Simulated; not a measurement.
# B3Ru2: a trial structure relaxed, part 2 of 4

Where does this trial cell of B3Ru2 go when cell and atoms are let free?

DFT PBE, scalar-relativistic, plane waves, PAW.

## (3) Coarse relaxation

File input.yaml:

```yaml
crystal:
  lattice:
    - [3.53531445, 0.0, 0.0]
    - [-1.76765723, 3.06167212, 0.0]
    - [0.0, 0.0, 4.34123804]
  atoms:
    - { symbol: B, position: [0.0, 0.0, 0.74540001] }
    - { symbol: B, position: [0.0, 0.0, 0.25459999] }
    - { symbol: B, position: [0.66666667, 0.33333333, 0.0] }
    - { symbol: Ru, position: [0.66666667, 0.33333333, 0.5] }
    - { symbol: Ru, position: [0.33333333, 0.66666667, 0.0] }
basis:
  ecutwfc: 420
kpoints:
  mp_grid: { grid: [6, 6, 4] }
hamiltonian:
  xc: pbe
scf:
  occupations: { method: gaussian, width: 0.1 }
  lower_state_search: "off"
output:
  forces: true
  stress: true
  eigenvalues: true
relax:
  adjacent_minimum: "off"
  f_tol: 0.04
  max_steps: 70
  cell: { stress_tol: 0.4 }
```

Launch:

```
dft run input.yaml --threads 1 --pin off --max-ram 2560MiB --backend cpu --events-out ev --progress --plain --runs-dir out
```

Standard output:

```text
Warning: RAYON_NUM_THREADS=1 ignored (pool sized by the plan → 1); use --threads N
Engine: dft, x86_64-unknown-linux-gnu
Pseudopotentials: kind: paw
Pseudopotential: B, paw, valence charge 3, recommended cutoff 420 eV (normal), B.paw
Pseudopotential: Ru, paw, valence charge 16, recommended cutoff 420 eV (normal), Ru.paw
Functional definition: PBE
  parameter kappa = 0.804
  parameter beta = 0.06672455060314922
  exchange = pbe_x(kappa = kappa, mu = beta*pi^2/3)
  correlation = pbe_c(beta = beta)
Crystal: 5 atoms, lattice volume = 46.989 Å³
Basis set: ecut = 420 eV, 921 PW (Γ), exchange–correlation on 48×48×60 points (8 copies of the dense FFT grid, shifted against one another)
Bands: 26, of which v1, the nominal top of the filled ones, is band 21 counted from 1 (20 counted from 0)
Symmetry: 12 space group operations
Space group: P-6m2 (ITA 187), of the structure as read, at distance tolerance 3.6e-5 Å
k-points: 21 of 144 (time reversal used)
Non-local potential: B, projectors of the file, l = 0: 2, l = 1: 2, l = 2: 1
Non-local potential: Ru, projectors of the file, l = 0: 3, l = 1: 2, l = 2: 2, l = 3: 1
PAW form: soft (Blöchl's): semilocal exchange-correlation on the pseudo side does not see the compensation charge
PAW one-centre angular grid: B, 110 points (default); XC on 64 Gauss nodes
PAW one-centre angular grid: Ru, 590 points (default); XC on 64 Gauss nodes
Initial density: superposition of atomic densities (neutral atoms: chi_scale 0, normalization atom), corrected by the library's trained network
Initial wavefunctions: pseudopotential atomic-orbital guess
Functional: x = pbe(κ = 0.804, μ = 0.2195149727645171), c = pbe(β = 0.06672455060314922)
SCF iter   1: F=—  HF=-12223.933784 eV  |F-HF|=—  |Δ(HF+E_count)|=         —  Δρ=1.63e-2  dr2=1.79e-1  ethr=1.77e-3  ⟨swp⟩=5.4  Hψ=2232  notcnv=0
preconditioner: auto → Resta (q_TF=auto, 2.667 Å⁻¹)  ε∞=12.7  [insulator: Δε(μ)=0.176 eV  Ē_g=7.932 eV  σ=0.100 eV  W_gap=0.71  n_scr=20 (ndim 8)  ℏωp=27.1 eV  f_vac=0.000  D(μ)=0.90/eV (n_scr^D=2)  ε∞_Penn≈12.7]
SCF iter   2: F=—  HF=-12223.910778 eV  |F-HF|=—  |Δ(HF+E_count)|=   2.30e-2  Δρ=7.12e-3  dr2=3.51e-2  ethr=4.37e-4  ⟨swp⟩=1.3  Hψ=720  notcnv=0
SCF iter   3: F=—  HF=-12223.904397 eV  |F-HF|=—  |Δ(HF+E_count)|=   6.38e-3  Δρ=1.35e-3  dr2=1.32e-3  ethr=8.55e-5  ⟨swp⟩=2.1  Hψ=684  notcnv=0
SCF iter   4: F=—  HF=-12223.904032 eV  |F-HF|=—  |Δ(HF+E_count)|=   3.65e-4  Δρ=1.95e-4  dr2=2.62e-5  ethr=3.21e-6  ⟨swp⟩=2.0  Hψ=798  notcnv=0
SCF iter   5: F=—  HF=-12223.904070 eV  |F-HF|=—  |Δ(HF+E_count)|=   3.78e-5  Δρ=5.97e-5  dr2=1.59e-6  ethr=6.38e-8  ⟨swp⟩=2.0  Hψ=931  notcnv=0  defer=1
SCF iter   6: F=—  HF=-12223.904070 eV  |F-HF|=—  |Δ(HF+E_count)|=   1.16e-7  Δρ=1.65e-5  dr2=1.51e-7  ethr=2.44e-10  ⟨swp⟩=8.7  Hψ=2518  notcnv=0
SCF iter   7: F=-12223.904070 eV  HF=-12223.904070 eV  |F-HF|=3.61e-9  |Δ(HF+E_count)|=   1.03e-8  Δρ=4.53e-6  dr2=1.22e-8  ethr=2.44e-10  ⟨swp⟩=4.0  Hψ=1670  notcnv=0
SCF 1 converged in 7 iterations: F = -12223.904070 eV  dr2 = 1.22e-8
relax step   1: F+E_penalty+E_count = -12223.90406970 eV  Δ(F+E_penalty+E_count) = +0.000e0 eV  max|allowed force component| = 7.169e-1 eV/Å  Δτ_max = 0.0000 Å  P = +2.817 GPa  Ω = 46.989 Å³  (7 SCF iters, dr2 threshold 1.00e-7 eV, accepted)
Crystal: 5 atoms, lattice volume = 47.279 Å³
Initial density: handed on by an earlier stage of this run
Initial wavefunctions: those handed on with the density
iter 1 solved again at ethr=1.73e-5 eV; its pass at ethr=3.10e-3 eV (dr2=7.09e-3 eV) is discarded
SCF iter   1: F=—  HF=-12223.989874 eV  |F-HF|=—  |Δ(HF+E_count)|=         —  Δρ=4.48e-3  dr2=7.76e-3  ethr=1.73e-5  ⟨swp⟩=2.0  Hψ=3129  notcnv=0
preconditioner: auto → Resta (q_TF=auto, 2.664 Å⁻¹)  ε∞=12.9  [insulator: Δε(μ)=0.256 eV  Ē_g=7.844 eV  σ=0.100 eV  W_gap=0.56  n_scr=20 (ndim 8)  ℏωp=27.0 eV  f_vac=0.000  D(μ)=2.01/eV (n_scr^D=20)  ε∞_Penn≈12.9]
SCF iter   2: F=—  HF=-12223.988426 eV  |F-HF|=—  |Δ(HF+E_count)|=   1.45e-3  Δρ=2.38e-3  dr2=2.36e-3  ethr=1.73e-5  ⟨swp⟩=1.0  Hψ=546  notcnv=0
SCF iter   3: F=—  HF=-12223.987788 eV  |F-HF|=—  |Δ(HF+E_count)|=   6.38e-4  Δρ=3.16e-4  dr2=6.69e-5  ethr=5.76e-6  ⟨swp⟩=2.2  Hψ=758  notcnv=0
SCF iter   4: F=—  HF=-12223.987817 eV  |F-HF|=—  |Δ(HF+E_count)|=   2.92e-5  Δρ=5.60e-5  dr2=1.15e-6  ethr=1.63e-7  ⟨swp⟩=2.0  Hψ=799  notcnv=0
iter 5 did not close the SCF: its close was put off for the readings that it lacked (scf_convergence_deferred on its scf_iter line)
SCF iter   5: F=-12223.987817 eV  HF=-12223.987817 eV  |F-HF|=1.89e-8  |Δ(HF+E_count)|=   1.88e-8  Δρ=1.07e-5  dr2=5.93e-8  ethr=2.79e-9  ⟨swp⟩=2.5  Hψ=915  notcnv=0
SCF iter   6: F=-12223.987817 eV  HF=-12223.987817 eV  |F-HF|=1.61e-9  |Δ(HF+E_count)|=   2.42e-9  Δρ=3.16e-6  dr2=5.73e-9  ethr=1.45e-10  ⟨swp⟩=1.9  Hψ=1705  notcnv=0
SCF 2 converged in 6 iterations: F = -12223.987817 eV  dr2 = 5.73e-9
relax step   2: F+E_penalty+E_count = -12223.98781708 eV  Δ(F+E_penalty+E_count) = -8.375e-2 eV  max|allowed force component| = 6.081e-1 eV/Å  Δτ_max = 0.0241 Å  P = +0.406 GPa  Ω = 47.279 Å³  energy of the carried Pulay correction = -3.543e-4 eV  (6 SCF iters, dr2 threshold 5.00e-7 eV, accepted)
Crystal: 5 atoms, lattice volume = 46.695 Å³
Basis set: ecut = 420 eV, 889 PW (Γ), exchange–correlation on 48×48×60 points (8 copies of the dense FFT grid, shifted against one another)
iter 1 solved again at ethr=4.91e-4 eV; its pass at ethr=3.10e-3 eV (dr2=2.01e-1 eV) is discarded
SCF iter   1: F=—  HF=-12224.132842 eV  |F-HF|=—  |Δ(HF+E_count)|=         —  Δρ=1.82e-2  dr2=2.02e-1  ethr=4.91e-4  ⟨swp⟩=1.0  Hψ=3070  notcnv=0
preconditioner: auto → Kerker (q_TF=auto, 2.670 Å⁻¹)  [metal: Δε(μ)=0.062 eV  Ē_g=7.861 eV  σ=0.100 eV  W_gap=0.32  n_scr=20 (ndim 8)  ℏωp=27.2 eV  f_vac=0.000  D(μ)=2.75/eV (n_scr^D=22)]
SCF iter   2: F=—  HF=-12224.093638 eV  |F-HF|=—  |Δ(HF+E_count)|=   3.92e-2  Δρ=1.03e-2  dr2=6.99e-2  ethr=4.91e-4  ⟨swp⟩=1.1  Hψ=549  notcnv=0
SCF iter   3: F=—  HF=-12224.070913 eV  |F-HF|=—  |Δ(HF+E_count)|=   2.27e-2  Δρ=1.16e-3  dr2=1.30e-3  ethr=1.70e-4  ⟨swp⟩=2.0  Hψ=868  notcnv=0
SCF iter   4: F=—  HF=-12224.070604 eV  |F-HF|=—  |Δ(HF+E_count)|=   3.08e-4  Δρ=3.16e-4  dr2=4.91e-5  ethr=3.16e-6  ⟨swp⟩=2.1  Hψ=774  notcnv=0
SCF iter   5: F=—  HF=-12224.070618 eV  |F-HF|=—  |Δ(HF+E_count)|=   1.42e-5  Δρ=5.89e-5  dr2=2.28e-6  ethr=1.20e-7  ⟨swp⟩=2.5  Hψ=947  notcnv=0
SCF iter   6: F=-12224.070618 eV  HF=-12224.070618 eV  |F-HF|=3.28e-8  |Δ(HF+E_count)|=   3.18e-7  Δρ=1.29e-5  dr2=8.49e-8  ethr=1.22e-9  ⟨swp⟩=5.9  Hψ=2296  notcnv=0
SCF 3 converged in 6 iterations: F = -12224.070618 eV  dr2 = 8.49e-8
relax step   3: F+E_penalty+E_count = -12224.07061798 eV  Δ(F+E_penalty+E_count) = -8.280e-2 eV  max|allowed force component| = 6.241e-2 eV/Å  Δτ_max = 0.0988 Å  P = +5.183 GPa  Ω = 46.695 Å³  energy of the carried Pulay correction = +3.625e-4 eV  (6 SCF iters, dr2 threshold 5.00e-7 eV, accepted)
Crystal: 5 atoms, lattice volume = 47.892 Å³
Basis set: ecut = 420 eV, 927 PW (Γ), exchange–correlation on 48×48×60 points (8 copies of the dense FFT grid, shifted against one another)
iter 1 solved again at ethr=8.67e-5 eV; its pass at ethr=3.10e-3 eV (dr2=3.56e-2 eV) is discarded
SCF iter   1: F=—  HF=-12224.106307 eV  |F-HF|=—  |Δ(HF+E_count)|=         —  Δρ=7.38e-3  dr2=3.60e-2  ethr=8.67e-5  ⟨swp⟩=1.0  Hψ=2970  notcnv=0
preconditioner: auto → Kerker (q_TF=auto, 2.659 Å⁻¹)  [metal: Δε(μ)=0.045 eV  Ē_g=7.667 eV  σ=0.100 eV  W_gap=0.24  n_scr=20 (ndim 8)  ℏωp=26.8 eV  f_vac=0.000  D(μ)=1.95/eV (n_scr^D=20)]
SCF iter   2: F=—  HF=-12224.100781 eV  |F-HF|=—  |Δ(HF+E_count)|=   5.53e-3  Δρ=3.54e-3  dr2=7.90e-3  ethr=8.67e-5  ⟨swp⟩=1.0  Hψ=547  notcnv=0
SCF iter   3: F=—  HF=-12224.098993 eV  |F-HF|=—  |Δ(HF+E_count)|=   1.79e-3  Δρ=6.27e-4  dr2=2.21e-4  ethr=1.93e-5  ⟨swp⟩=2.2  Hψ=761  notcnv=0
SCF iter   4: F=—  HF=-12224.098970 eV  |F-HF|=—  |Δ(HF+E_count)|=   2.27e-5  Δρ=1.10e-4  dr2=6.76e-6  ethr=5.40e-7  ⟨swp⟩=2.0  Hψ=874  notcnv=0
SCF iter   5: F=—  HF=-12224.098969 eV  |F-HF|=—  |Δ(HF+E_count)|=   1.23e-6  Δρ=3.10e-5  dr2=7.40e-7  ethr=1.65e-8  ⟨swp⟩=2.0  Hψ=770  notcnv=0
SCF iter   6: F=-12224.098969 eV  HF=-12224.098969 eV  |F-HF|=1.36e-8  |Δ(HF+E_count)|=   1.27e-7  Δρ=8.11e-6  dr2=4.20e-8  ethr=1.22e-9  ⟨swp⟩=4.3  Hψ=1840  notcnv=0
SCF 4 converged in 6 iterations: F = -12224.098969 eV  dr2 = 4.20e-8
relax step   4: F+E_penalty+E_count = -12224.09896862 eV  Δ(F+E_penalty+E_count) = -2.835e-2 eV  max|allowed force component| = 1.538e-1 eV/Å  Δτ_max = 0.0040 Å  P = -2.261 GPa  Ω = 47.892 Å³  energy of the carried Pulay correction = -1.098e-3 eV  (6 SCF iters, dr2 threshold 5.00e-7 eV, accepted)
Crystal: 5 atoms, lattice volume = 47.612 Å³
Basis set: ecut = 420 eV, 909 PW (Γ), exchange–correlation on 48×48×60 points (8 copies of the dense FFT grid, shifted against one another)
iter 1 solved again at ethr=3.92e-5 eV; its pass at ethr=3.10e-3 eV (dr2=1.61e-2 eV) is discarded
SCF iter   1: F=—  HF=-12224.112573 eV  |F-HF|=—  |Δ(HF+E_count)|=         —  Δρ=4.65e-3  dr2=1.53e-2  ethr=3.92e-5  ⟨swp⟩=1.2  Hψ=2657  notcnv=0
preconditioner: auto → Kerker (q_TF=auto, 2.661 Å⁻¹)  [metal: Δε(μ)=0.092 eV  Ē_g=7.698 eV  σ=0.100 eV  W_gap=0.44  n_scr=20 (ndim 8)  ℏωp=26.9 eV  f_vac=0.000  D(μ)=2.24/eV (n_scr^D=20)]
SCF iter   2: F=—  HF=-12224.109714 eV  |F-HF|=—  |Δ(HF+E_count)|=   2.86e-3  Δρ=2.66e-3  dr2=5.41e-3  ethr=3.74e-5  ⟨swp⟩=1.0  Hψ=547  notcnv=0
SCF iter   3: F=—  HF=-12224.107971 eV  |F-HF|=—  |Δ(HF+E_count)|=   1.74e-3  Δρ=3.58e-4  dr2=9.50e-5  ethr=1.32e-5  ⟨swp⟩=2.0  Hψ=743  notcnv=0
SCF iter   4: F=—  HF=-12224.107976 eV  |F-HF|=—  |Δ(HF+E_count)|=   4.28e-6  Δρ=9.97e-5  dr2=4.11e-6  ethr=2.32e-7  ⟨swp⟩=2.0  Hψ=945  notcnv=0
iter 5 did not close the SCF: its close was put off for the readings that it lacked (scf_convergence_deferred on its scf_iter line)
SCF iter   5: F=-12224.107975 eV  HF=-12224.107975 eV  |F-HF|=1.92e-7  |Δ(HF+E_count)|=   1.09e-7  Δρ=3.02e-5  dr2=4.15e-7  ethr=1.00e-8  ⟨swp⟩=2.3  Hψ=731  notcnv=0
SCF iter   6: F=-12224.107975 eV  HF=-12224.107975 eV  |F-HF|=3.78e-9  |Δ(HF+E_count)|=   4.06e-8  Δρ=6.78e-6  dr2=2.10e-8  ethr=1.01e-9  ⟨swp⟩=2.5  Hψ=1983  notcnv=0
SCF 5 converged in 6 iterations: F = -12224.107975 eV  dr2 = 2.10e-8
relax step   5: F+E_penalty+E_count = -12224.10797539 eV  Δ(F+E_penalty+E_count) = -9.007e-3 eV  max|allowed force component| = 3.813e-2 eV/Å  Δτ_max = 0.0250 Å  P = +0.158 GPa  Ω = 47.612 Å³  energy of the carried Pulay correction = -7.591e-4 eV  (6 SCF iters, dr2 threshold 5.00e-7 eV, accepted)
Crystal: 5 atoms, lattice volume = 47.635 Å³
iter 1 solved again at ethr=5.55e-7 eV; its pass at ethr=3.10e-3 eV (dr2=2.28e-4 eV) is discarded
SCF iter   1: F=—  HF=-12224.108277 eV  |F-HF|=—  |Δ(HF+E_count)|=         —  Δρ=7.18e-4  dr2=2.17e-4  ethr=5.55e-7  ⟨swp⟩=3.0  Hψ=2650  notcnv=0
preconditioner: auto → Resta (q_TF=auto, 2.661 Å⁻¹)  ε∞=13.2  [insulator: Δε(μ)=0.109 eV  Ē_g=7.698 eV  σ=0.100 eV  W_gap=0.52  n_scr=20 (ndim 8)  ℏωp=26.9 eV  f_vac=0.000  D(μ)=2.00/eV (n_scr^D=20)  ε∞_Penn≈13.2]
SCF iter   2: F=—  HF=-12224.108282 eV  |F-HF|=—  |Δ(HF+E_count)|=   4.62e-6  Δρ=3.74e-4  dr2=5.61e-5  ethr=5.30e-7  ⟨swp⟩=1.1  Hψ=548  notcnv=0
SCF iter   3: F=—  HF=-12224.108265 eV  |F-HF|=—  |Δ(HF+E_count)|=   1.68e-5  Δρ=5.49e-5  dr2=1.52e-6  ethr=1.37e-7  ⟨swp⟩=2.3  Hψ=776  notcnv=0
iter 4 did not close the SCF: its close was put off for the readings that it lacked (scf_convergence_deferred on its scf_iter line)
SCF iter   4: F=-12224.108264 eV  HF=-12224.108264 eV  |F-HF|=1.13e-8  |Δ(HF+E_count)|=   4.61e-7  Δρ=9.64e-6  dr2=3.10e-8  ethr=3.70e-9  ⟨swp⟩=2.1  Hψ=880  notcnv=0
iter 5 did not close the SCF: its close was put off for the readings that it lacked (scf_convergence_deferred on its scf_iter line)
SCF iter   5: F=-12224.108264 eV  HF=-12224.108264 eV  |F-HF|=5.13e-10  |Δ(HF+E_count)|=  6.26e-10  Δρ=1.65e-6  dr2=1.40e-9  ethr=7.56e-11  ⟨swp⟩=2.4  Hψ=915  notcnv=0
SCF iter   6: F=-12224.108264 eV  HF=-12224.108264 eV  |F-HF|=1.46e-11  |Δ(HF+E_count)|=  5.46e-11  Δρ=3.40e-7  dr2=6.60e-11  ethr=3.41e-12  ⟨swp⟩=1.1  Hψ=1413  notcnv=0
SCF 6 converged in 6 iterations: F = -12224.108264 eV  dr2 = 6.60e-11
relax step   6: F+E_penalty+E_count = -12224.10826437 eV  Δ(F+E_penalty+E_count) = -2.890e-4 eV  max|allowed force component| = 5.646e-3 eV/Å  Δτ_max = 0.0015 Å  P = -0.006 GPa  Ω = 47.635 Å³  energy of the carried Pulay correction = -7.872e-4 eV  (6 SCF iters, dr2 threshold 5.00e-7 eV, accepted)
Initial wavefunctions: pseudopotential atomic-orbital guess (no wavefunctions were taken with the density)
iter 1 solved again at ethr=1.41e-7 eV; its pass at ethr=3.10e-3 eV (dr2=5.78e-5 eV) is discarded
SCF iter   1: F=—  HF=-12224.109165 eV  |F-HF|=—  |Δ(HF+E_count)|=         —  Δρ=9.44e-5  dr2=5.47e-7  ethr=1.41e-7  ⟨swp⟩=3.1  Hψ=3522  notcnv=0
preconditioner: auto → Resta (q_TF=auto, 2.661 Å⁻¹)  ε∞=13.2  [insulator: Δε(μ)=0.107 eV  Ē_g=7.698 eV  σ=0.100 eV  W_gap=0.52  n_scr=20 (ndim 8)  ℏωp=26.9 eV  f_vac=0.000  D(μ)=2.02/eV (n_scr^D=20)  ε∞_Penn≈13.2]
SCF iter   2: F=—  HF=-12224.109209 eV  |F-HF|=—  |Δ(HF+E_count)|=   4.42e-5  Δρ=4.75e-5  dr2=1.20e-7  ethr=1.33e-9  ⟨swp⟩=2.1  Hψ=925  notcnv=0
iter 3 did not close the SCF: its close was put off for the readings that it lacked (scf_convergence_deferred on its scf_iter line)
SCF iter   3: F=-12224.109210 eV  HF=-12224.109210 eV  |F-HF|=6.90e-9  |Δ(HF+E_count)|=   6.52e-7  Δρ=5.41e-6  dr2=2.33e-9  ethr=2.94e-10  ⟨swp⟩=2.3  Hψ=835  notcnv=0
iter 4 did not close the SCF: its close was put off for the readings that it lacked (scf_convergence_deferred on its scf_iter line)
SCF iter   4: F=-12224.109210 eV  HF=-12224.109210 eV  |F-HF|=5.46e-12  |Δ(HF+E_count)|=   7.30e-9  Δρ=4.67e-7  dr2=5.08e-11  ethr=5.68e-12  ⟨swp⟩=2.1  Hψ=895  notcnv=0
iter 5 did not close the SCF: its close was put off for the readings that it lacked (scf_convergence_deferred on its scf_iter line)
SCF iter   5: F=-12224.109210 eV  HF=-12224.109210 eV  |F-HF|=3.64e-12  |Δ(HF+E_count)|=  1.82e-12  Δρ=7.78e-8  dr2=1.31e-12  ethr=1.00e-12  ⟨swp⟩=1.0  Hψ=546  notcnv=0
iter 6 did not close the SCF: its close was put off for the readings that it lacked (scf_convergence_deferred on its scf_iter line)
SCF iter   6: F=-12224.109210 eV  HF=-12224.109210 eV  |F-HF|=3.64e-12  |Δ(HF+E_count)|=    0.00e0  Δρ=1.87e-8  dr2=1.79e-13  ethr=1.00e-12  ⟨swp⟩=1.0  Hψ=546  notcnv=0
SCF iter   7: F=-12224.109210 eV  HF=-12224.109210 eV  |F-HF|=1.82e-12  |Δ(HF+E_count)|=  1.82e-12  Δρ=4.89e-9  dr2=1.32e-14  ethr=1.00e-12  ⟨swp⟩=1.6  Hψ=1198  notcnv=0
SCF 7 converged in 7 iterations: F = -12224.109210 eV  dr2 = 1.32e-14
relax step   7: F+E_penalty+E_count = -12224.10921015 eV  Δ(F+E_penalty+E_count) = -9.458e-4 eV  max|allowed force component| = 5.445e-3 eV/Å  Δτ_max = 0.0000 Å  P = +0.004 GPa  Ω = 47.635 Å³  stress off target by 1.30e-2 GPa  SCF on the basis re-selected at this cell (its energy is not comparable with the rows above)  (7 SCF iters)
basis re-selected at this cell: Δ(F+E_penalty+E_count) = -9.458e-4 eV, ΔP = +0.009 GPa vs the last step (what re-selecting the basis moved, of the pressure what is left beyond the Pulay correction that the steps carried, after the strain that the cell walked since its last selection, with what the two solves' SCF thresholds leave and, on support functions, any second-order correction that the steps lacked; it is no measure of the basis error at this ecutwfc). This SCF's stress stands 1.30e-2 GPa from its target on what of the cell is left free (relax.cell.stress_tol is 4.00e-1 GPa) and its largest allowed force component is 5.44e-3 eV/Å (relax.f_tol is 4.00e-2 eV/Å): within both
SCF converged after 7 iterations
Free energy (F): -12224.109210 eV
Harris-Foulkes:  -12224.109210 eV  (|F-HF|=1.82e-12)
Internal energy: -12224.099116 eV  (E = F + TS)
E sigma→0 (E₀):  -12224.104163 eV
Entropy (-TS):   -0.010094 eV (-2.019 meV/atom)
Fermi energy:    18.766734 eV
--- Per-component energies (eV) ---
  E_band       = -172.446231
  E_kinetic    = 1177.246727
  E_local      = -3225.088659  (includes V_loc(G=0)·N_el)
  E_nonlocal   = 723.404079
  E_hartree    = 1099.632354
  E_xc         = -478.001461
  E_vxc        = -593.788890  (∫ρ·V_xc dr)
  E_paw        = -7158.713366  (= ΣΔE_a)
  E_vpaw       = -453.483819  (= ΣTr[D̂ρ^β])
  E_aug_tail   = -0.000378  (compensation charges beyond the density's cutoff)
  E_ewald      = -4362.578411
  E_smearing   = -0.010094  (= −TS)
  E_closure    = 0.000000  (closes the sum)
  Σ components = -12224.109210   (vs F -12224.109210, Δ=0.00e0)
--- Forces (eV/Å), atoms counted from 1 ---
  atom   1  B      0.00000000     0.00000000    -0.00544478
  atom   2  B     -0.00000000    -0.00000000     0.00544478
  atom   3  B      0.00000000    -0.00000000     0.00000000
  atom   4  Ru     0.00000000     0.00000000    -0.00000000
  atom   5  Ru     0.00000000     0.00000000     0.00000000
  max |Σ_I F_I| component: 1.85e-17 eV/Å
--- Stress (GPa, compression-positive) ---
        0.012414       0.000000      -0.000000
        0.000000       0.012414       0.000000
       -0.000000       0.000000      -0.012988
  P = ⅓ Tr σ = 0.0039 GPa (0.039 kbar)
--- Band table (eV; the first three rows and the last of 21) ---
  k-point 0: bands = ["-54.6553", "-54.2390", "-24.8248", "-24.6951", "-24.6951", "-24.3993", "-24.3993", "-24.1357", "5.2208", "9.3207", "11.8906", "11.8906", "13.0585", "14.4580", "14.4580", "15.0480", "15.0480", "16.1778", "16.3299", "16.3299", "17.6103", "21.2042", "22.4933", "23.2386", "23.2386", "24.0586"]
  k-point 1: bands = ["-54.6545", "-54.2398", "-24.8066", "-24.6900", "-24.6900", "-24.4043", "-24.4043", "-24.1562", "5.7044", "8.6713", "11.7863", "11.7863", "12.6767", "13.5781", "13.5781", "15.8282", "15.8282", "16.2953", "17.3013", "17.3013", "18.3961", "20.1757", "22.2547", "22.2547", "22.9006", "22.9006"]
  k-point 2: bands = ["-54.6538", "-54.2406", "-24.7873", "-24.6847", "-24.6847", "-24.4095", "-24.4095", "-24.1779", "6.7441", "7.3992", "11.7366", "11.7366", "12.6368", "13.0126", "13.0126", "15.9299", "17.1815", "17.1815", "17.3193", "17.3193", "18.9408", "20.7021", "21.6701", "21.6701", "22.1955", "22.1955"]
  k-point 20: bands = ["-54.6510", "-54.2376", "-24.8331", "-24.7402", "-24.7205", "-24.4502", "-24.3937", "-24.1432", "8.7754", "9.5420", "10.3600", "11.0474", "11.5681", "14.6718", "14.9524", "15.1017", "15.2016", "15.8695", "16.2532", "17.2316", "18.4270", "19.2450", "19.9487", "20.4013", "22.7730", "24.6251"]
--- Relaxed structure (6 steps of the walk, 6 accepted, 1 SCFs on fresh bases) ---
  F+E_penalty+E_count = -12224.10921015 eV   max|allowed force component| = 5.445e-3 eV/Å   (the final SCF, on the basis selected at the relaxed cell)
  cell:  # Å, volume = 47.6348 Å³
    - [3.5862046910594954, 2.9283056252930267e-9, -2.8581122348725025e-20]
    - [-1.7931023480657347, 3.105744364164295, 1.4290561194571888e-20]
    - [-3.509658261051562e-20, -2.541427828257606e-33, 4.276849933621837]
  atoms:
    - { symbol: B, position: [1.6975999189655605e-17, -3.700743411896345e-17, 0.7107387658834354] }
    - { symbol: B, position: [1.8551137424641467e-17, -3.7007434120448597e-17, 0.2892612341165649] }
    - { symbol: B, position: [0.6666666666666667, 0.3333333333333335, 1.5121559328977907e-34] }
    - { symbol: Ru, position: [0.6666666666666667, 0.3333333333333335, 0.5] }
    - { symbol: Ru, position: [0.3333333333333333, 0.6666666666666667, 7.443640431751414e-35] }
```

It took 37 s on 1 thread of Intel Xeon at 2.50GHz (Skylake/Cascade Lake), shared host; peak memory 0.36 GiB.

Step by step:

| step | energy from step 1 (eV/cell) | largest force component (eV/Å) | pressure (GPa) | volume (Å³) |
| --- | --- | --- | --- | --- |
| 1 | 0.0000 | 0.7169 | 2.82 | 46.99 |
| 2 | -0.0837 | 0.6081 | 0.41 | 47.28 |
| 3 | -0.1665 | 0.0624 | 5.18 | 46.70 |
| 4 | -0.1949 | 0.1538 | -2.26 | 47.89 |
| 5 | -0.2039 | 0.0381 | 0.16 | 47.61 |
| 6 | -0.2042 | 0.0056 | -0.01 | 47.63 |
| 7 | -0.2051 | 0.0054 | 0.00 | 47.63 |

Step 1 is the start. Step 7 repeats the geometry before it on a plane-wave basis chosen anew for that cell, so its energy need not be comparable with the rows above.

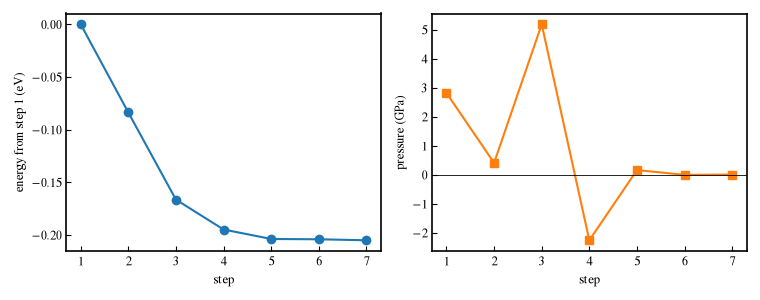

Energy and pressure along the relaxation.

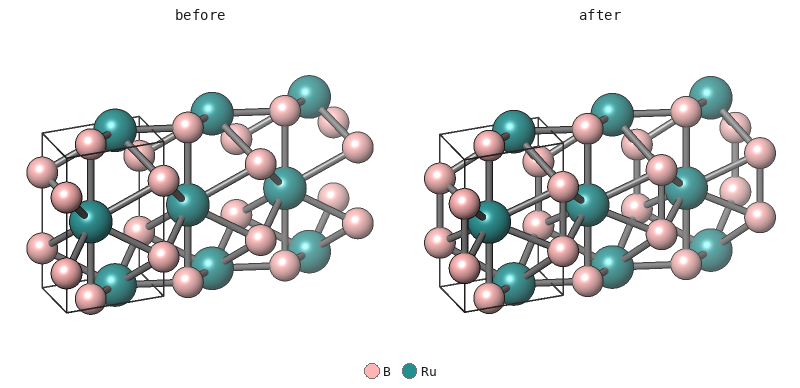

Before and after, at one scale.

|  | before | after | change |
| --- | --- | --- | --- |
| a (Å) | 3.535 | 3.586 | +1.4 % |
| b (Å) | 3.535 | 3.586 | +1.4 % |
| c (Å) | 4.341 | 4.277 | -1.5 % |
| volume (Å³/atom) | 9.40 | 9.53 | +1.4 % |
| shortest distance (Å) | 2.041 | 1.803 | -11.7 % |
| space group (0.01 Å) | P-6m2 | P-6m2 | same |

The run keeps the 12 symmetry operations of the start, so it could not have lowered the symmetry.

(Part 2 of 4 ends here.)
